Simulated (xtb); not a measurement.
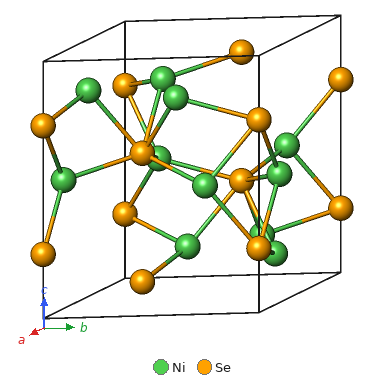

System: Ni₃Se₂, space group R32 (No. 155). The picture shows the conventional cell.

Cell as given: a = 8.480 Å, b = 8.480 Å, c = 8.480 Å, α = 90.65°, β = 90.65°, γ = 90.65°; 40 atoms.

Method: interatomic potential or force field; energies at scaled volumes of the given cell, shape and fractions fixed, counted from the fit's minimum, third-order Birch-Murnaghan fit (xtb 6.7.1).

- method: GFN-FF
- potentials: GFN FF

Describe the result: the energy against volume. The volume takes the values 14.33, 14.63, 14.94, 15.24, 15.55, 15.85, 16.16 Å³/atom.

A third-order Birch–Murnaghan fit gives V0 = 14.57 Å³/atom, B0 = 74.9 GPa and B′ = 4.1. The energy is 0.97 meV/atom at volume 14.33 Å³/atom and 33.90 meV/atom at 16.16 Å³/atom; the lowest computed point is at volume 14.63 Å³/atom (0.06 meV/atom).

| volume (Å³/atom) | energy (meV/atom) |
| --- | --- |
| 14.33 | 0.97 |
| 14.63 | 0.06 |
| 14.94 | 2.09 |
| 15.24 | 6.68 |
| 15.55 | 13.70 |
| 15.85 | 22.88 |
| 16.16 | 33.90 |

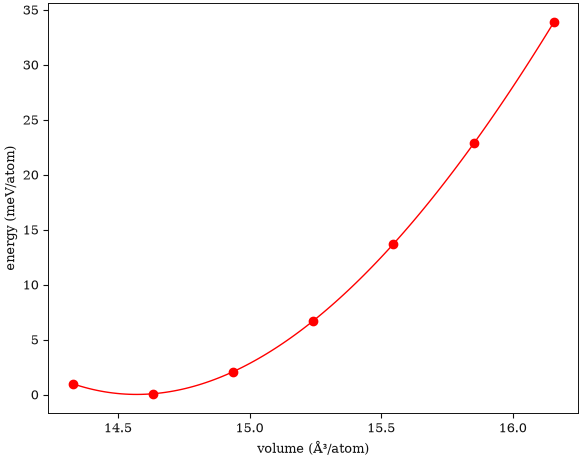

Note: periodic GFN-FF energy per atom depends on the supercell; shape and atomic fractions are frozen while scaling, which makes layered, chain and framework solids too stiff.

Run time: the xtb run behind this took 0.59 s of wall time on one thread of Arm Neoverse V1. Command: `xtb coord --gfnff --grad`. The host was shared with other jobs, which can slow a run.
